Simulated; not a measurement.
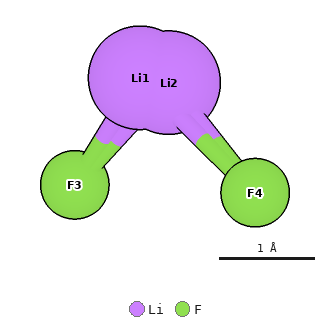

Figure 1. The structure as given in the input (ball-and-stick view, seen at a tilt; atoms are numbered from 1 in the order of the input). Sticks mark near contacts. Bond lengths as drawn: F–Li 1.62 to 1.94 Å and Li–Li 0.30 Å.

## Run report: Li2F2, single-point calculation

System: Li2F2.
Method: RKS r2SCAN0-d3bj/def2-mTZVP.

Some settings of this run were made unusual or wrong on purpose. The geometry comes from this level: PBE-D4/def2-TZVP. Figures and captions count atoms from 1; the log counts them from 0 in places.

**Log**
```
Warning: the engine holds no damping parameters fitted to this dispersion correction and functional, so the run takes those fitted to r2scan0 beside the three-body term, which d3bj leaves out (hamiltonian.dispersion, under Limitations)
Functional definition: r2SCAN0
  name "r2SCAN0"
  cite "Bursch, Neugebauer, Ehlert & Grimme, J. Chem. Phys. 156, 134105 (2022) doi:10.1063/5.0086040"
  cite "Furness, Kaplan, Ning, Perdew & Sun, J. Phys. Chem. Lett. 11, 8208 (2020) doi:10.1021/acs.jpclett.0c02405"
  cite "Furness, Kaplan, Ning, Perdew & Sun, J. Phys. Chem. Lett. 11, 9248 (2020) doi:10.1021/acs.jpclett.0c03077"
  parent r2scan
  parameter a = 0.25
  parameter k0 = 0.174
  parameter k1 = 0.065
  parameter a1 = 4.9479
  exchange = (1 - a)*r2scan_x(k0 = k0, k1 = k1, a1 = a1) + a*exact_x
  correlation = r2scan_c
these checks for a lower state are left out or cut short: starts
950 factors; integrals over basis functions are off by at most 6.6e-9 eV
mean field evaluation 1: about -5686.0067 eV, gradient 6.3e1 eV
mean field evaluation 2: about -5623.8277 eV, gradient 1.7e2 eV
mean field evaluation 4: about -5692.1138 eV, gradient 1.1e1 eV
mean field evaluation 8: about -5692.3566 eV, gradient 1.4e0 eV
mean field evaluation 16: about -5692.3596 eV, gradient 1.1e-4 eV
mean field -5692.35960438 eV, -209.1903570411 hartree, gradient 8.0e-9 eV, S^2 0.000000; 0 other end points of the search recorded, 0 dependent functions left out
the calculation of the forces begins
reference -5692.35960567 eV, -209.1903570884 hartree; 12, 12 occupied and 42, 42 virtual orbitals, 950 factors
Total energy: -5692.37281035 eV, -209.1908423517 hartree
Atom 0 at     0.401662     1.075095     0.339533 Å, force   897.855725     1.196524   142.538841 eV/Å
Atom 1 at     0.101662     1.075095     0.289533 Å, force  -898.577217    -6.073498  -143.719665 eV/Å
Atom 2 at     0.772034    -0.348705     1.023880 Å, force    -1.114871     2.693040    -0.041663 eV/Å
Atom 3 at    -0.773417     0.348565    -1.022917 Å, force     1.836363     2.183935     1.222487 eV/Å
Dipole moment:     0.274662     1.255135     0.380463 e Å
Checks for a lower state left out: starts
```

The run was set up as follows.

**Input file**
```yaml
crystal:
  periodic: [false, false, false]
  atoms:
    - {symbol: Li, position_ang: [0.401662, 1.075095, 0.339533]}
    - {symbol: Li, position_ang: [0.101662, 1.075095, 0.289533]}
    - {symbol: F, position_ang: [0.772034, -0.348705, 1.023880]}
    - {symbol: F, position_ang: [-0.773417, 0.348565, -1.022917]}
basis:
  gaussian: {orbitals: def2-mTZVP}
hamiltonian: {xc: {name: r2SCAN0}, dispersion: d3bj}
accuracy: high
scf: {omitted_lower_state_checks: [starts]}
output: {forces: true}
```

Command:
```bash
dft run in.yaml --threads 4 --pin off --events-out ev --progress --plain --max-ram 3916MiB
```

**What the run reported**

| quantity | value |
| --- | --- |
| outcome | converged |
| total energy | −5692.3728 eV |
| mean-field energy | −5692.3596 eV |
| dispersion energy | −0.0132 eV |
| SCF solution under orbital rotations | stable |
| largest force (length of the vector) | 910.018 eV/Å |
| dipole moment | 6.44 D |
| hardware | 4 threads of Intel Xeon, 31 GiB of memory available, shared host |
| wall time | 1.1 s (CPU time 3.6 s) |
| peak memory | 0.22 GiB |

**Diagnosis**

This input holds a deliberate fault: two atoms are placed far too close. The run converged all the same; its numbers are those of the faulty input and shouldn't be used. Warnings of the run: the dispersion correction has no parameters fitted for this combination and takes those fitted for R2SCAN0 with other terms.
